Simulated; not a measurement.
Run report: C$_{6}$H$_{10}$O, molecular dynamics (part 1 of 3)

C$_{6}$H$_{10}$O, SMILES CC(=O)C=C(C)C, computed with RKS PBE-d3bjatm/6-31G*.

The geometry comes from this level: PBE0-D4/def2-TZVP. Figures and captions count atoms from 1; the log counts them from 0 in places.

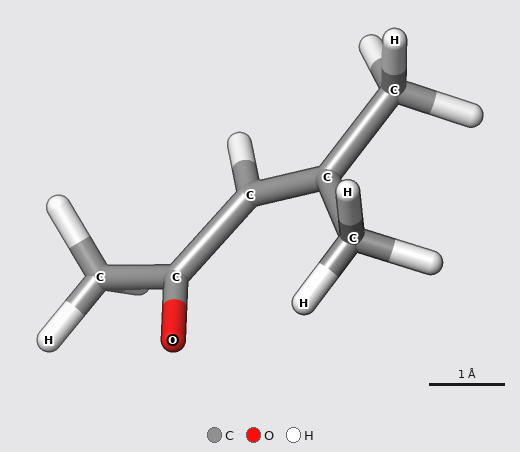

The input geometry (stick view, seen at a tilt).

### Input file
```yaml
crystal:
  periodic: [false, false, false]
  atoms:
    - {symbol: C, position_ang: [1.153643, -2.318514, -1.195405]}
    - {symbol: C, position_ang: [0.868514, -0.845652, -1.034450]}
    - {symbol: O, position_ang: [1.333704, -0.037579, -1.811838]}
    - {symbol: C, position_ang: [0.006470, -0.511747, 0.115624]}
    - {symbol: C, position_ang: [-0.439269, 0.698740, 0.488330]}
    - {symbol: C, position_ang: [-0.132582, 1.978510, -0.211867]}
    - {symbol: C, position_ang: [-1.313548, 0.832393, 1.692469]}
    - {symbol: H, position_ang: [0.218310, -2.874436, -1.309040]}
    - {symbol: H, position_ang: [1.646202, -2.706588, -0.298830]}
    - {symbol: H, position_ang: [1.788203, -2.480930, -2.064244]}
    - {symbol: H, position_ang: [-0.297160, -1.363885, 0.718322]}
    - {symbol: H, position_ang: [-1.066731, 2.489091, -0.469582]}
    - {symbol: H, position_ang: [0.401623, 2.648171, 0.471539]}
    - {symbol: H, position_ang: [0.464839, 1.828473, -1.105397]}
    - {symbol: H, position_ang: [-1.498121, -0.125302, 2.179492]}
    - {symbol: H, position_ang: [-2.275767, 1.275844, 1.415786]}
    - {symbol: H, position_ang: [-0.858320, 1.513421, 2.419092]}
basis:
  gaussian: {orbitals: "6-31G*"}
hamiltonian: {xc: {name: PBE}, dispersion: d3bjatm}
md: {timestep: 0.5 fs, n_steps: 30, ensemble: nvt_langevin, temperature: 500, initial_velocities: maxwell_boltzmann, friction: 0.01, seed: 112}
```

Launch command:
```bash
dft run in.yaml --threads 2 --pin off --events-out ev --progress --plain --max-ram 32768MiB --backend cpu
```

### Output
```
Functional definition: PBE
  name "PBE"
  cite "Perdew, Burke & Ernzerhof, Phys. Rev. Lett. 77, 3865 (1996) doi:10.1103/PhysRevLett.77.3865"
  parent pbe
  parameter kappa = 0.804
  parameter beta = 0.06672455060314922
  exchange = pbe_x(kappa = kappa, mu = beta*pi^2/3)
  correlation = pbe_c(beta = beta)
1569 factors; their error is unknown
mean field evaluation 1: about -8407.2574 eV, gradient 7.8e1 eV
mean field evaluation 2: about -8391.1031 eV, gradient 1.1e2 eV
mean field evaluation 4: about -8421.0363 eV, gradient 5.1e0 eV
mean field evaluation 8: about -8421.0890 eV, gradient 3.6e-1 eV
mean field evaluation 16: about -8420.9681 eV, gradient 6.9e-4 eV
mean field -8420.96810089 eV, -309.4648697706 hartree, gradient 5.4e-5 eV, S^2 0.000000; 0 other end points of the search recorded, 0 dependent functions left out
the calculation of the forces begins
reference -8420.96812629 eV, -309.4648707041 hartree; 27, 27 occupied and 98, 98 virtual orbitals, 1569 factors
md step     0: t =     0.00 fs  T =   470.6 K  F+E_penalty+E_count = -8421.34691155 eV  E_kin = 1.034080 eV  (29 SCF iters)
these checks for a lower state are left out or cut short: starts, cluster_reference, orbital_swaps, neighbouring_geometries, increment
1569 factors; their error is unknown
mean field -8420.97434143 eV, -309.4650991060 hartree, gradient 1.5e-5 eV, S^2 0.000000; 0 other end points of the search recorded, 0 dependent functions left out
the calculation of the forces begins
reference -8420.97436691 eV, -309.4651000426 hartree; 27, 27 occupied and 98, 98 virtual orbitals, 1569 factors
md step     1: t =     0.50 fs  T =   479.9 K  F+E_penalty+E_count = -8421.35273806 eV  E_kin = 1.054471 eV  (32 SCF iters)
[... from here on the SCF iterations and repeated set-up lines of each step are left out, up to the last step ...]
md step     2: t =     1.00 fs  T =   472.5 K  F+E_penalty+E_count = -8421.32889695 eV  E_kin = 1.038344 eV  (32 SCF iters)
md step     3: t =     1.50 fs  T =   444.7 K  F+E_penalty+E_count = -8421.28374349 eV  E_kin = 0.977203 eV  (32 SCF iters)
md step     4: t =     2.00 fs  T =   433.7 K  F+E_penalty+E_count = -8421.22660172 eV  E_kin = 0.952976 eV  (33 SCF iters)
md step     5: t =     2.50 fs  T =   394.5 K  F+E_penalty+E_count = -8421.15995893 eV  E_kin = 0.866810 eV  (33 SCF iters)
md step     6: t =     3.00 fs  T =   365.0 K  F+E_penalty+E_count = -8421.08855618 eV  E_kin = 0.801989 eV  (33 SCF iters)
md step     7: t =     3.50 fs  T =   319.5 K  F+E_penalty+E_count = -8421.02473270 eV  E_kin = 0.702012 eV  (33 SCF iters)
md step     8: t =     4.00 fs  T =   315.1 K  F+E_penalty+E_count = -8420.97892199 eV  E_kin = 0.692440 eV  (33 SCF iters)
md step     9: t =     4.50 fs  T =   304.3 K  F+E_penalty+E_count = -8420.95041878 eV  E_kin = 0.668701 eV  (33 SCF iters)
md step    10: t =     5.00 fs  T =   299.2 K  F+E_penalty+E_count = -8420.93290167 eV  E_kin = 0.657557 eV  (33 SCF iters)
md step    11: t =     5.50 fs  T =   313.1 K  F+E_penalty+E_count = -8420.92366622 eV  E_kin = 0.687973 eV  (33 SCF iters)
md step    12: t =     6.00 fs  T =   322.8 K  F+E_penalty+E_count = -8420.91713196 eV  E_kin = 0.709399 eV  (33 SCF iters)
md step    13: t =     6.50 fs  T =   308.5 K  F+E_penalty+E_count = -8420.90560780 eV  E_kin = 0.677975 eV  (33 SCF iters)
md step    14: t =     7.00 fs  T =   305.1 K  F+E_penalty+E_count = -8420.88641396 eV  E_kin = 0.670539 eV  (33 SCF iters)
md step    15: t =     7.50 fs  T =   288.1 K  F+E_penalty+E_count = -8420.85945131 eV  E_kin = 0.633110 eV  (33 SCF iters)
md step    16: t =     8.00 fs  T =   269.9 K  F+E_penalty+E_count = -8420.82778058 eV  E_kin = 0.593048 eV  (33 SCF iters)
md step    17: t =     8.50 fs  T =   273.2 K  F+E_penalty+E_count = -8420.80343635 eV  E_kin = 0.600234 eV  (52 SCF iters)
md step    18: t =     9.00 fs  T =   267.2 K  F+E_penalty+E_count = -8420.79885499 eV  E_kin = 0.587194 eV  (33 SCF iters)
md step    19: t =     9.50 fs  T =   273.0 K  F+E_penalty+E_count = -8420.81741492 eV  E_kin = 0.599976 eV  (33 SCF iters)
md step    20: t =    10.00 fs  T =   287.2 K  F+E_penalty+E_count = -8420.86445706 eV  E_kin = 0.631079 eV  (33 SCF iters)
md step    21: t =    10.50 fs  T =   316.0 K  F+E_penalty+E_count = -8420.92708595 eV  E_kin = 0.694387 eV  (33 SCF iters)
md step    22: t =    11.00 fs  T =   347.2 K  F+E_penalty+E_count = -8420.98745964 eV  E_kin = 0.762843 eV  (32 SCF iters)
md step    23: t =    11.50 fs  T =   361.1 K  F+E_penalty+E_count = -8421.03608792 eV  E_kin = 0.793493 eV  (32 SCF iters)
md step    24: t =    12.00 fs  T =   403.6 K  F+E_penalty+E_count = -8421.06628388 eV  E_kin = 0.886829 eV  (32 SCF iters)
md step    25: t =    12.50 fs  T =   398.0 K  F+E_penalty+E_count = -8421.07362679 eV  E_kin = 0.874666 eV  (33 SCF iters)
md step    26: t =    13.00 fs  T =   375.5 K  F+E_penalty+E_count = -8421.05915693 eV  E_kin = 0.825121 eV  (33 SCF iters)
md step    27: t =    13.50 fs  T =   384.7 K  F+E_penalty+E_count = -8421.03105000 eV  E_kin = 0.845317 eV  (34 SCF iters)
md step    28: t =    14.00 fs  T =   371.1 K  F+E_penalty+E_count = -8420.99839735 eV  E_kin = 0.815492 eV  (33 SCF iters)
md step    29: t =    14.50 fs  T =   368.8 K  F+E_penalty+E_count = -8420.96910824 eV  E_kin = 0.810299 eV  (33 SCF iters)
these checks for a lower state are left out or cut short: starts, cluster_reference, orbital_swaps, neighbouring_geometries, increment
1569 factors; their error is unknown
mean field -8420.57311668 eV, -309.4503543686 hartree, gradient 1.7e-5 eV, S^2 0.000000; 0 other end points of the search recorded, 0 dependent functions left out
the calculation of the forces begins
reference -8420.57314239 eV, -309.4503553135 hartree; 27, 27 occupied and 98, 98 virtual orbitals, 1569 factors
1569 factors; their error is unknown
mean field evaluation 256: about -8420.7060 eV, gradient 4.9e-1 eV
mean field -8420.57311668 eV, -309.4503543686 hartree, gradient 1.7e-5 eV, S^2 0.000000; 1 other end points of the search recorded, 0 dependent functions left out
the calculation of the forces begins
reference -8420.57314239 eV, -309.4503553135 hartree; 27, 27 occupied and 98, 98 virtual orbitals, 1569 factors
md step    30: t =    15.00 fs  T =   351.6 K  F+E_penalty+E_count = -8420.94687260 eV  E_kin = 0.772656 eV  (53 SCF iters)
```

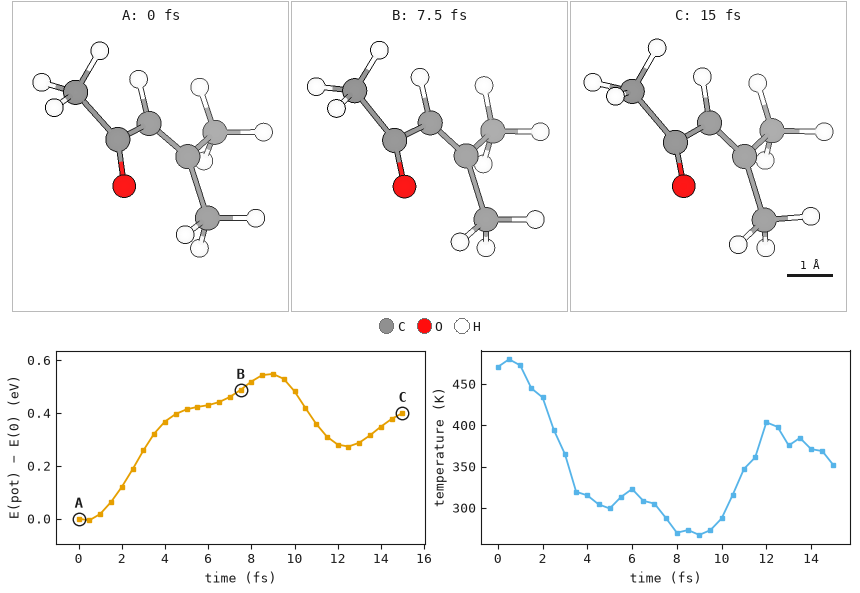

Frames of the molecular dynamics (ball-and-stick, seen at a tilt) above the curves, on which the letters mark them. The trajectory kept here has 31 frames over 15 fs. The temperature starts at 471 K, ranges from 267 to 480 K and averages 334 K over the second half. The potential energy ends 0.400 eV above its first value. After an unweighted best fit of the last frame on the first, the root-mean-square displacement is 0.17 Å, and H14 has moved furthest (0.31 Å).

```
Total energy: -8420.94689832 eV, -309.4640905903 hartree
Atom 0 at     1.011038    -2.309754    -1.238079 Å, force     0.710367    -1.074765    -0.433150 eV/Å
Atom 1 at     0.846596    -0.775715    -1.122228 Å, force     1.034039    -1.564379     0.394656 eV/Å
Atom 2 at     1.422255     0.012824    -1.872805 Å, force    -0.428612     0.221389    -0.195963 eV/Å
Atom 3 at     0.148545    -0.500126     0.118784 Å, force    -1.237544     0.537618     0.934723 eV/Å
Atom 4 at    -0.409675     0.671255     0.512807 Å, force    -0.607488     0.805824     0.336340 eV/Å
Atom 5 at    -0.210101     2.013529    -0.164892 Å, force     0.469807     0.522521     0.264614 eV/Å
Atom 6 at    -1.260121     0.761469     1.787936 Å, force     1.763145     0.366648     0.997527 eV/Å
Atom 7 at     0.100043    -2.931958    -1.463998 Å, force     0.278564     0.744139    -0.040743 eV/Å
Atom 8 at     1.351156    -2.717360    -0.247758 Å, force    -0.100466     0.352872    -0.400300 eV/Å
Atom 9 at     1.812319    -2.587185    -1.971610 Å, force    -0.540177     0.285031     0.188687 eV/Å
Atom 10 at    -0.083855    -1.355606     0.784140 Å, force     0.159194     0.101395    -0.449646 eV/Å
Atom 11 at    -1.149978     2.634447    -0.158687 Å, force     0.652947    -0.305643     0.230026 eV/Å
Atom 12 at     0.613579     2.540758     0.429129 Å, force    -0.952855    -0.186805    -0.450752 eV/Å
Atom 13 at     0.179739     1.986776    -1.199072 Å, force    -0.095996    -0.421254     0.171278 eV/Å
Atom 14 at    -1.416103    -0.239213     2.305993 Å, force     0.081764     1.004100    -0.521107 eV/Å
Atom 15 at    -2.205279     1.288563     1.607468 Å, force    -0.292016    -0.160633    -0.121918 eV/Å
Atom 16 at    -0.682563     1.485617     2.518767 Å, force    -0.894673    -1.228059    -0.904272 eV/Å
Dipole moment:    -0.372280    -0.074932     0.500477 e Å
```

### Trajectory as extended XYZ (Å, eV, eV/Å), 31 frames, from step=0 to step=30
```
17
Properties=species:S:1:pos:R:3:forces:R:3 step=0 time_fs=0.0 energy=-8421.34691 temperature=470.6
C     1.1536   -2.3185   -1.1954   -0.0013  -0.1012   0.0249
C     0.8685   -0.8457   -1.0345   -0.5264  -0.7701   0.8599
O     1.3337   -0.0376   -1.8118    0.7056   1.2598  -1.1966
C     0.0065   -0.5117    0.1156    0.2143  -0.5349  -0.1884
C    -0.4393    0.6987    0.4883   -0.1824   0.4817   0.1599
C    -0.1326    1.9785   -0.2119   -0.0126   0.0238   0.0044
C    -1.3135    0.8324    1.6925    0.0205  -0.0079  -0.0285
H     0.2183   -2.8744   -1.3090   -0.2973  -0.2342  -0.0433
H     1.6462   -2.7066   -0.2988    0.1708  -0.1802   0.2878
H     1.7882   -2.4809   -2.0642    0.2189  -0.0706  -0.2977
H    -0.2972   -1.3639    0.7183   -0.1115  -0.3127   0.2188
H    -1.0667    2.4891   -0.4696   -0.2967   0.2054  -0.0989
H     0.4016    2.6482    0.4715    0.1768   0.2548   0.2045
H     0.4648    1.8285   -1.1054    0.2258  -0.0804  -0.3215
H    -1.4981   -0.1253    2.1795   -0.0846  -0.3238   0.1959
H    -2.2758    1.2758    1.4158   -0.3439   0.1566  -0.0560
H    -0.8583    1.5134    2.4191    0.1240   0.2340   0.2747
17
Properties=species:S:1:pos:R:3:forces:R:3 step=1 time_fs=0.5 energy=-8421.35274 temperature=479.9
C     1.1476   -2.3191   -1.1953    0.0668  -0.1941   0.1608
C     0.8654   -0.8468   -1.0411   -0.4565  -0.5848   0.9963
O     1.3375   -0.0358   -1.8133    0.6427   1.1496  -1.1675
C     0.0120   -0.5103    0.1165    0.0924  -0.7993  -0.0676
C    -0.4414    0.6973    0.4914    0.0032   0.4492   0.0235
C    -0.1325    1.9807   -0.2098   -0.2891  -0.0012  -0.1077
C    -1.3108    0.8267    1.6921    0.0889   0.3679   0.5897
H     0.2072   -2.8680   -1.3243   -0.1972  -0.2343   0.0446
H     1.6505   -2.7068   -0.2908   -0.0476  -0.0833  -0.0235
H     1.7785   -2.4719   -2.0668    0.2838  -0.1253  -0.3215
H    -0.2860   -1.3736    0.7239   -0.0438  -0.0403   0.0470
H    -1.0730    2.4992   -0.4538   -0.1561   0.0910  -0.0963
H     0.3949    2.6519    0.4733    0.2892   0.2623   0.2344
H     0.4539    1.8308   -1.1151    0.1789  -0.0486  -0.1813
H    -1.5078   -0.1242    2.1989   -0.0072  -0.2128   0.0419
H    -2.2713    1.2768    1.4126   -0.2961   0.1471  -0.0118
H    -0.8461    1.5212    2.4318   -0.1523  -0.1431  -0.1611
17
Properties=species:S:1:pos:R:3:forces:R:3 step=2 time_fs=1.0 energy=-8421.32890 temperature=472.5
C     1.1414   -2.3196   -1.1953    0.1422  -0.2946   0.2635
C     0.8624   -0.8480   -1.0477   -0.3740  -0.3669   1.1150
O     1.3417   -0.0338   -1.8149    0.5609   1.0069  -1.1099
C     0.0174   -0.5093    0.1177   -0.0045  -0.9804   0.0047
C    -0.4436    0.6960    0.4943    0.1922   0.3943  -0.1177
C    -0.1328    1.9828   -0.2076   -0.5261   0.0112  -0.2438
C    -1.3081    0.8211    1.6917    0.0673   0.7139   1.1340
H     0.1958   -2.8618   -1.3392   -0.0932  -0.2302   0.1288
H     1.6541   -2.7079   -0.2825   -0.2574   0.0129  -0.3250
H     1.7694   -2.4630   -2.0697    0.3315  -0.1784  -0.3233
H    -0.2739   -1.3828    0.7283   -0.0032   0.1765  -0.0795
H    -1.0800    2.5100   -0.4380    0.0071  -0.0343  -0.0891
H     0.3904    2.6559    0.4753    0.3710   0.2420   0.2356
H     0.4432    1.8331   -1.1261    0.1048  -0.0125   0.0019
H    -1.5161   -0.1230    2.2179    0.0639  -0.1048  -0.1120
H    -2.2683    1.2795    1.4099   -0.1975   0.1050   0.0459
H    -0.8342    1.5287    2.4438   -0.3850  -0.4606  -0.5291
17
Properties=species:S:1:pos:R:3:forces:R:3 step=3 time_fs=1.5 energy=-8421.28374 temperature=444.7
C     1.1351   -2.3200   -1.1947    0.2129  -0.4062   0.2358
C     0.8596   -0.8496   -1.0542   -0.2896  -0.1052   1.2303
O     1.3461   -0.0314   -1.8164    0.4638   0.8325  -1.0304
C     0.0229   -0.5083    0.1194   -0.0681  -1.1070   0.0105
C    -0.4459    0.6947    0.4971    0.3753   0.3479  -0.2484
C    -0.1333    1.9847   -0.2057   -0.7045   0.0467  -0.3469
C    -1.3053    0.8155    1.6917   -0.0194   0.9965   1.5820
H     0.1839   -2.8561   -1.3539    0.0324  -0.2107   0.2095
H     1.6557   -2.7095   -0.2756   -0.4287   0.0874  -0.5561
H     1.7626   -2.4548   -2.0729    0.3280  -0.2220  -0.2658
H    -0.2621   -1.3895    0.7316    0.0154   0.3227  -0.1571
H    -1.0862    2.5206   -0.4225    0.1439  -0.1451  -0.0894
H     0.3875    2.6602    0.4778    0.4224   0.1903   0.2024
H     0.4323    1.8349   -1.1373    0.0322   0.0233   0.1910
H    -1.5245   -0.1216    2.2364    0.1318  -0.0074  -0.2637
H    -2.2653    1.2833    1.4077   -0.0908   0.0521   0.1054
H    -0.8236    1.5340    2.4547   -0.5572  -0.6958  -0.8089
17
Properties=species:S:1:pos:R:3:forces:R:3 step=4 time_fs=2.0 energy=-8421.22660 temperature=433.7
C     1.1288   -2.3200   -1.1937    0.2586  -0.5339   0.0553
C     0.8570   -0.8515   -1.0606   -0.1934   0.2085   1.3268
O     1.3508   -0.0288   -1.8182    0.3451   0.6221  -0.9203
C     0.0285   -0.5072    0.1214   -0.1222  -1.2264  -0.0128
C    -0.4481    0.6933    0.4997    0.5436   0.3107  -0.3582
C    -0.1339    1.9864   -0.2041   -0.8616   0.1233  -0.3796
C    -1.3027    0.8100    1.6926   -0.1247   1.2030   1.9369
H     0.1711   -2.8510   -1.3679    0.1953  -0.1681   0.2877
H     1.6553   -2.7111   -0.2710   -0.5503   0.1340  -0.7022
H     1.7582   -2.4460   -2.0772    0.2680  -0.2599  -0.1426
H    -0.2520   -1.3954    0.7342    0.0322   0.4476  -0.2183
H    -1.0922    2.5308   -0.4077    0.2761  -0.2507  -0.0909
H     0.3859    2.6648    0.4814    0.4384   0.1053   0.1302
H     0.4213    1.8374   -1.1478   -0.0192   0.0506   0.3513
H    -1.5322   -0.1206    2.2552    0.1974   0.0906  -0.4187
H    -2.2618    1.2867    1.4055   -0.0031   0.0013   0.1640
H    -0.8144    1.5372    2.4637   -0.6803  -0.8581  -1.0087
```

Time and hardware: the run behind this (17 atoms in its input) took 71 s of wall time on 2 threads of AMD EPYC 7R13. The host was shared, so the time is rough. The program was a development build.
